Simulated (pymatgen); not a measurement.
# PbHBrO seen with X-rays and with neutrons

PbHBrO in the orthorhombic space group Pnma, with a = 7.391 Å, b = 4.088 Å and c = 10.021 Å. The two patterns below are simulations from the same structure, for Cu Kα₁ radiation (1.5406 Å) and neutrons of 1.1545 Å (without magnetic scattering). The axis Q = 4π sin θ/λ doesn’t depend on the wavelength, so lines of the same planes stand at the same place.

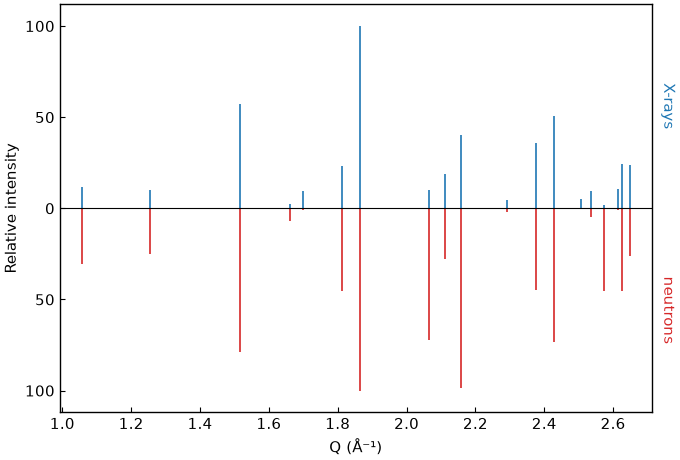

(111), at d = 3.369 Å, is the strongest line with both in the range shown. (103) goes from 10 % with X-rays to 72 % with neutrons. X-rays scatter from electrons, so Pb with 82 of them outweighs H with 1, and the atoms' scattering falls off towards high Q. Neutrons scatter from nuclei, without such a fall-off, and with scattering lengths that have nothing to do with the number of electrons: 9.4 fm for Pb, 6.8 fm for Br, 5.8 fm for O and −3.7 fm for H. The negative sign of H means a phase opposite to that of the other nuclei. The X-ray pattern was computed with B factors of 0.7 to 1.5 Å², the neutron pattern with B factors of 0.5 to 1.3 Å². Both patterns are scaled to their strongest line in the range shown, and some weak lines are left out.

Wall times of the underlying runs (pymatgen, HPbBrO), all on 1 thread of Arm Neoverse V1, shared host:

| run | wall time |
| --- | --- |
| X-ray powder pattern | 1.7 s |
| neutron powder pattern | 1.5 s |
